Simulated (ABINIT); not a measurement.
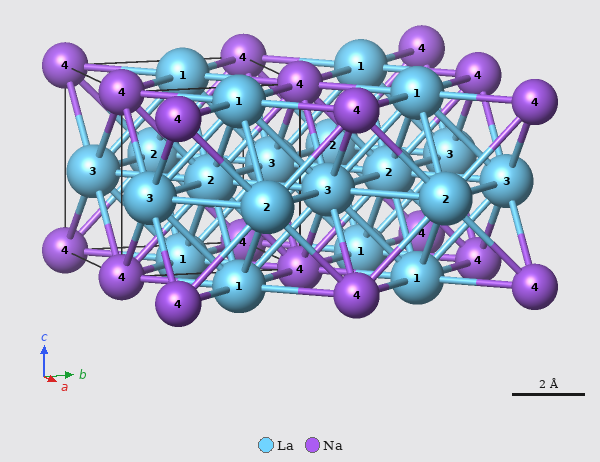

Fig. 1: The input geometry (ball-and-stick view of the cell of the calculation, repeated 2 × 2 × 1, seen slightly off an axis; atoms are numbered from 1 in the order of the input). An atom can appear more than once, as a periodic image. Near neighbours in the periodic cell (some may lie outside the picture): La has 8 La at 3.72 Å and 4 Na at 3.72 Å; Na has 12 La at 3.72 Å.

# NaLa₃: positron calculation (part 1 of 2)

System: NaLa₃ (Pm-3m, 4 atoms in the cell).
Method: Kohn-Sham DFT of a periodic cell, AM05, JTH PAW PBE v2.0, no spin polarisation (ABINIT 10.8.3).

The structure derives from a Materials Project entry.

## Input file
```
# Datasets
ndtset 2

# Pseudopotentials
pp_dirpath "./"
pseudos "La.GGA_PBE-JTH.xml, Na.GGA_PBE-JTH.xml"

# Structure
acell 9.9329428624 9.9329428624 9.9329428624
rprim
     1.0000000000     0.0000000000     0.0000000000
     0.0000000000     1.0000000000     0.0000000000
     0.0000000000     0.0000000000     1.0000000000
ntypat 2
znucl 57 11
natom 4
typat 1 1 1 2
xred
            1/2            1/2            0.0
            0.0            1/2            1/2
            1/2            0.0            1/2
            0.0            0.0            0.0

# Plane-wave basis
ecut 816.341587 eV
pawecutdg 52.0

# Exchange and correlation
ixc -120135

# SCF cycle
nstep 80

# Output
iomode 3
prteig 0
prtebands 0
prtwf 0

# Dataset 1: electrons
kptopt1 1
ngkpt1 4 4 4
nshiftk1 1
shiftk1 0.0 0.0 0.0
nband1 29
occopt1 7
tsmear1 0.00734986
tolvrs1 1.0e-10
prtden1 1

# Dataset 2: positron in the electrons' density
positron2 1
ixcpositron2 1
getden2 1
kptopt2 0
nkpt2 1
kpt2 0.0 0.0 0.0
nband2 1
occopt2 2
occ2 1.0
posocc2 1.0
toldfe2 1.0e-7
nline2 10
nnsclo2 2
optforces2 0
optstress2 0
prtden2 0
```

Machine: 1 thread of Arm Neoverse V1, 24 GiB of memory available, shared host.

Run as:
```bash
abinit run.abi > log 2>&1
```

## Output
```
.Version 10.8.3 of ABINIT
 DATASET    1 : space group Pm -3 m (#221); Bravais cP (primitive cubic)
================================================================================
 Values of the parameters that define the memory need for DATASET  1.
     intxc =       0    ionmov =       0      iscf =      17    lmnmax =      32
     lnmax =       8     mgfft =      50  mpssoang =       4    mqgrid =    3225
     natom =       4  nloc_mem =       2    nspden =       1   nspinor =       1
    nsppol =       1      nsym =      48    n1xccc =       1    ntypat =       2
    occopt =       7   xclevel =       2
       mpw =        7712          nfft =      125000          nkpt =          10
 PAW method is used; the additional fine FFT grid is defined by:
   mgfftf=        72    nfftf =    373248
================================================================================
================================================================================

 DATASET    2 : space group Pm -3 m (#221); Bravais cP (primitive cubic)
================================================================================
 Values of the parameters that define the memory need for DATASET  2.
     intxc =       0    ionmov =       0      iscf =      17    lmnmax =      32
     lnmax =       8     mgfft =      50  mpssoang =       4    mqgrid =    3225
     natom =       4  nloc_mem =       2    nspden =       1   nspinor =       1
    nsppol =       1      nsym =      48    n1xccc =       1    ntypat =       2
    occopt =       2   xclevel =       2
       mpw =        3845          nfft =      125000          nkpt =           1
 PAW method is used; the additional fine FFT grid is defined by:
   mgfftf=        72    nfftf =    373248
================================================================================
================================================================================

--------------------------------------------------------------------------------
------------- Echo of variables that govern the present computation ------------
--------------------------------------------------------------------------------
 -outvars: echo values of preprocessed input variables --------
            acell      9.9329428624E+00  9.9329428624E+00  9.9329428624E+00 Bohr
              amu      1.38905500E+02  2.29897680E+01
             ecut      3.00000000E+01 Hartree
           getden1          0
           getden2          1
              ixc     -120135
           jdtset        1    2
           kptopt1          1
           kptopt2          0
         kptrlatt        4    0    0      0    4    0      0    0    4
          kptrlen1     3.97317714E+01
          kptrlen2     3.00000000E+01
            natom           4
            nband1         29
            nband2          1
           ndtset           2
            ngfft          50      50      50
          ngfftdg          72      72      72
             nkpt1         10
             nkpt2          1
            nline1          4
            nline2         10
           nnsclo1          0
           nnsclo2          2
            nstep          80
             nsym          48
           ntypat           2
           occopt1          7
           occopt2          2
        optforces1          2
        optforces2          0
        optstress1          1
        optstress2          0
        pawecutdg      5.20000000E+01 Hartree
         positron1          0
         positron2          1
           prtden1          1
           prtden2          0
        prtebands           0
           prteig           0
            prtwf           0
           shiftk1     0.00000000E+00  0.00000000E+00  0.00000000E+00
           shiftk2     5.00000000E-01  5.00000000E-01  5.00000000E-01
          spgroup         221
           toldfe1     0.00000000E+00 Hartree
           toldfe2     1.00000000E-07 Hartree
           tolvrs1     1.00000000E-10
           tolvrs2     0.00000000E+00
           tsmear1     7.34986000E-03 Hartree
           tsmear2     1.00000000E-02 Hartree
            typat      1  1  1  2
           useylm           1
           xangst      2.6281434982E+00  2.6281434982E+00  0.0000000000E+00
                       0.0000000000E+00  2.6281434982E+00  2.6281434982E+00
                       2.6281434982E+00  0.0000000000E+00  2.6281434982E+00
                       0.0000000000E+00  0.0000000000E+00  0.0000000000E+00
            xcart      4.9664714312E+00  4.9664714312E+00  0.0000000000E+00
                       0.0000000000E+00  4.9664714312E+00  4.9664714312E+00
                       4.9664714312E+00  0.0000000000E+00  4.9664714312E+00
                       0.0000000000E+00  0.0000000000E+00  0.0000000000E+00
             xred      5.0000000000E-01  5.0000000000E-01  0.0000000000E+00
                       0.0000000000E+00  5.0000000000E-01  5.0000000000E-01
                       5.0000000000E-01  0.0000000000E+00  5.0000000000E-01
                       0.0000000000E+00  0.0000000000E+00  0.0000000000E+00
            znucl       57.00000   11.00000

================================================================================

 chkinp: Checking input parameters for consistency, jdtset=   1.

 chkinp: Checking input parameters for consistency, jdtset=   2.

================================================================================
== DATASET  1 ==================================================================

--- !DatasetInfo
iteration_state: {dtset: 1, }
dimensions: {natom: 4, nkpt: 10, mband: 29, nsppol: 1, nspinor: 1, nspden: 1, mpw: 7712, }
cutoff_energies: {ecut:  30.0, pawecutdg:  52.0, }
electrons: {nelect:   4.20000000E+01, charge:   0.00000000E+00, occopt:   7.00000000E+00, tsmear:   7.34986000E-03, }
meta: {optdriver: 0, ionmov: 0, optcell: 0, iscf: 17, paral_kgb: 0, }
...

 Real(R)+Recip(G) space primitive vectors, cartesian coordinates (Bohr,Bohr^-1):
 R(1)=  9.9329429  0.0000000  0.0000000  G(1)=  0.1006751  0.0000000  0.0000000
 R(2)=  0.0000000  9.9329429  0.0000000  G(2)=  0.0000000  0.1006751  0.0000000
 R(3)=  0.0000000  0.0000000  9.9329429  G(3)=  0.0000000  0.0000000  0.1006751
 Unit cell volume ucvol=  9.8001746E+02 bohr^3
 Angles (23,13,12)=  9.00000000E+01  9.00000000E+01  9.00000000E+01 degrees

 Coarse grid specifications (used for wave-functions):

 getcut: wavevector=  0.0000  0.0000  0.0000  ngfft=  50  50  50
         ecut(hartree)=     30.000   => boxcut(ratio)=   2.04158

 Fine grid specifications (used for densities):

 getcut: wavevector=  0.0000  0.0000  0.0000  ngfft=  72  72  72
         ecut(hartree)=     52.000   => boxcut(ratio)=   2.23300

 getcut : COMMENT -
  Note that boxcut > 2.2 ; recall that boxcut=Gcut(box)/Gcut(sphere) = 2
  is sufficient for exact treatment of convolution.
  Such a large boxcut is a waste : you could raise ecut
  e.g. ecut=   64.821470 Hartrees makes boxcut=2

--- Pseudopotential description ------------------------------------------------
- pspini: atom type   1  psp file is ./La.GGA_PBE-JTH.xml
 Pseudopotential format is: paw10
 basis_size (lnmax)=  8 (lmn_size= 32), orbitals=   0   0   1   1   2   2   3   3
 Spheres core radius: rc_sph= 2.51647158
 Shapefunction is SIN type: shapef(r)=[sin(pi*r/rshp)/(pi*r/rshp)]**2
 Radius for shape functions =  1.95079210
 Compensation charge density is not taken into account in XC energy/potential

- pspini: atom type   2  psp file is ./Na.GGA_PBE-JTH.xml
 Pseudopotential format is: paw10
 basis_size (lnmax)=  4 (lmn_size=  8), orbitals=   0   0   1   1
 Spheres core radius: rc_sph= 1.60198715
 Shapefunction is SIN type: shapef(r)=[sin(pi*r/rshp)/(pi*r/rshp)]**2
 Radius for shape functions =  1.40530451
 Compensation charge density is not taken into account in XC energy/potential

   8.76764781E+03                                ecore*ucvol(ha*bohr**3)
--------------------------------------------------------------------------------

================================================================================

--- !BeginCycle
iteration_state: {dtset: 1, }
solver: {iscf: 17, nstep: 80, nline: 4, wfoptalg: 10, }
tolerances: {tolvrs: 1.00E-10, }
...

     iter   Etot(hartree)      deltaE(h)  residm     nres2
 ETOT  1  -142.52243558507    -1.425E+02 1.012E+00 1.417E+02
 ETOT  2  -144.45190652755    -1.929E+00 1.529E-01 1.113E+02
 ETOT  3  -144.10735776859     3.445E-01 3.275E-02 3.974E+01
 ETOT  4  -143.98958570239     1.178E-01 7.629E-03 1.415E+01
 ETOT  5  -143.94158398012     4.800E-02 5.784E-03 4.338E+00
 ETOT  6  -143.92097548960     2.061E-02 4.578E-02 1.139E-01
 ETOT  7  -143.92089558606     7.990E-05 1.238E-02 5.710E-03
 ETOT  8  -143.92097314882    -7.756E-05 5.038E-02 2.279E-02
 ETOT  9  -143.92088211045     9.104E-05 1.708E-03 3.357E-05
 ETOT 10  -143.92088414087    -2.030E-06 2.961E-04 9.667E-05
 ETOT 11  -143.92088411275     2.812E-08 1.375E-04 8.807E-05
 ETOT 12  -143.92088373518     3.776E-07 1.054E-04 2.408E-06
 ETOT 13  -143.92088374420    -9.016E-09 7.354E-05 5.588E-06
 ETOT 14  -143.92088373106     1.313E-08 4.755E-05 1.476E-07
 ETOT 15  -143.92088373124    -1.776E-10 3.465E-05 3.213E-08
 ETOT 16  -143.92088373120     4.337E-11 3.470E-05 6.929E-10
 ETOT 17  -143.92088373119     4.405E-12 2.588E-05 9.837E-11

 At SCF step   17       nres2   =  9.84E-11 < tolvrs=  1.00E-10 =>converged.

 Cartesian components of stress tensor (hartree/bohr^3)
  sigma(1 1)=  3.67987886E-05  sigma(3 2)=  0.00000000E+00
  sigma(2 2)=  3.67987886E-05  sigma(3 1)=  0.00000000E+00
  sigma(3 3)=  3.67987886E-05  sigma(2 1)=  0.00000000E+00

--- !ResultsGS
iteration_state: {dtset: 1, }
comment   : Summary of ground state results
lattice_vectors:
- [  9.9329429,   0.0000000,   0.0000000, ]
- [  0.0000000,   9.9329429,   0.0000000, ]
- [  0.0000000,   0.0000000,   9.9329429, ]
lattice_lengths: [   9.93294,    9.93294,    9.93294, ]
lattice_angles: [ 90.000,  90.000,  90.000, ] # degrees, (23, 13, 12)
lattice_volume:   9.8001746E+02
convergence: {deltae:  4.405E-12, res2:  9.837E-11, residm:  2.588E-05, diffor: null, }
etotal    :  -1.43920884E+02
entropy   :   0.00000000E+00
fermie    :   1.12270606E-01
cartesian_stress_tensor: # hartree/bohr^3
- [  3.67987886E-05,   0.00000000E+00,   0.00000000E+00, ]
- [  0.00000000E+00,   3.67987886E-05,   0.00000000E+00, ]
- [  0.00000000E+00,   0.00000000E+00,   3.67987886E-05, ]
pressure_GPa:  -1.0827E+00
xred      :
- [  5.0000E-01,   5.0000E-01,   0.0000E+00, La]
- [  0.0000E+00,   5.0000E-01,   5.0000E-01, La]
- [  5.0000E-01,   0.0000E+00,   5.0000E-01, La]
- [  0.0000E+00,   0.0000E+00,   0.0000E+00, Na]
cartesian_forces: # hartree/bohr
- [ -0.00000000E+00,  -0.00000000E+00,  -0.00000000E+00, ]
- [ -0.00000000E+00,  -0.00000000E+00,  -0.00000000E+00, ]
- [ -0.00000000E+00,  -0.00000000E+00,  -0.00000000E+00, ]
- [ -0.00000000E+00,  -0.00000000E+00,  -0.00000000E+00, ]
force_length_stats: {min:   0.00000000E+00, max:   0.00000000E+00, mean:   0.00000000E+00, }
...

 Integrated electronic density in atomic spheres:
 ------------------------------------------------
 Atom  Sphere_radius  Integrated_density
    1        2.51647          7.92547648
    2        2.51647          7.92547648
    3        2.51647          7.92547648
    4        1.60199          7.63719745

================================================================================

 ----iterations are completed or convergence reached----

 Mean square residual over all n,k,spin=   46.906E-08; max=  25.883E-06
 reduced coordinates (array xred) for    4 atoms
       0.500000000000      0.500000000000      0.000000000000
       0.000000000000      0.500000000000      0.500000000000
       0.500000000000      0.000000000000      0.500000000000
       0.000000000000      0.000000000000      0.000000000000
 rms dE/dt=  0.0000E+00; max dE/dt=  0.0000E+00; dE/dt below (all hartree)
    1       0.000000000000      0.000000000000      0.000000000000
    2       0.000000000000      0.000000000000      0.000000000000
    3       0.000000000000      0.000000000000      0.000000000000
    4       0.000000000000      0.000000000000      0.000000000000

 cartesian coordinates (angstrom) at end:
    1      2.62814349820888     2.62814349820888     0.00000000000000
    2      0.00000000000000     2.62814349820888     2.62814349820888
    3      2.62814349820888     0.00000000000000     2.62814349820888
    4      0.00000000000000     0.00000000000000     0.00000000000000
```

Time and hardware: the ABINIT run behind this (4 atoms in its input) took 2.3 min (wall time) on one thread of Arm Neoverse V1. The machine was shared, so the time is rough.
